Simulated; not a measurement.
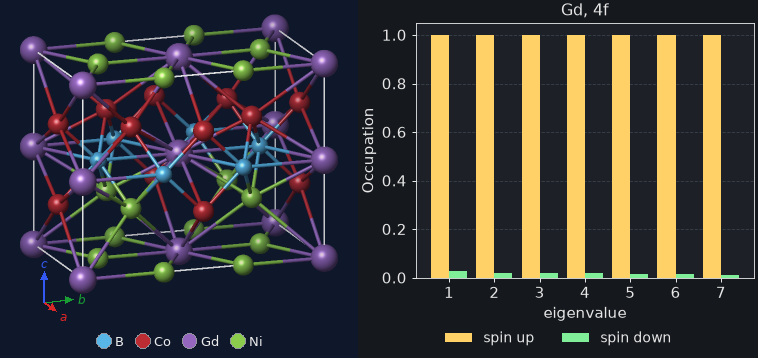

Eigenvalues of the local occupation matrix of the f shell (Löwdin-orthogonalised atomic projectors). The structure is drawn too.

Calculation on GdCo2Ni2B, space group Cmm2, 12 atoms in the cell.

Computed with an electronic-structure code: DFT PBEsol, scalar-relativistic, plane waves, PAW, spin-polarised, 4×4×4 k mesh, 420 eV cutoff, Gaussian smearing of 0.1 eV.

Question: How many states of the shell are filled, counting eigenvalues over 0.6?

Answer: Counting eigenvalues over 0.6 as filled, Gd has 7 filled f states (f⁷), 7 up and 0 down; the eigenvalues sum to 7.1.

The run may have settled in a state above the lowest, so this need not be the ground state. Some starting moments didn't survive the run. The k mesh is coarse for this system. Spin-orbit coupling is left out, which matters for Gd. Open shells can settle in several states, and this one need not be the lowest.

Time and hardware: the PBEsol cell relaxation behind this (12 atoms in its input) took 3.1 min on 8 threads of Arm Neoverse V2, with a peak memory of 1.6 GiB. The host was shared, so the time is rough. The program was a development build.
